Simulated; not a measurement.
# Vibrational modes of H₃ClO

H₃ClO in the trigonal space group R3m. The arrows show how the atoms move in two of the vibrations at the zone centre; half a period later all arrows turn round. Modes computed with PBEsol by linear response (a plane-wave cutoff of 1143 eV and 6 × 6 × 6 k-points), at the computed lattice constants.

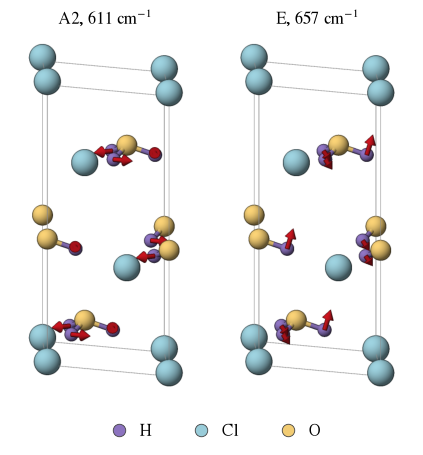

- The A2 mode at 611 cm⁻¹: only H atoms move.
- The E mode at 657 cm⁻¹ is twofold, so the motion can also point elsewhere; in it H has 98 % of the kinetic energy.

Away from the zone centre this structure has imaginary frequencies with PBEsol, so it isn't stable at this level.

The run says nothing on whether this crystal structure is the stable one.

Run time: 5.5 min on 4 threads of Arm Neoverse N1, shared host (DFPT phonons and Raman tensors, PBEsol, H3ClO, 5 atoms, k-mesh 6×6×6, cutoff 1142.9 eV).
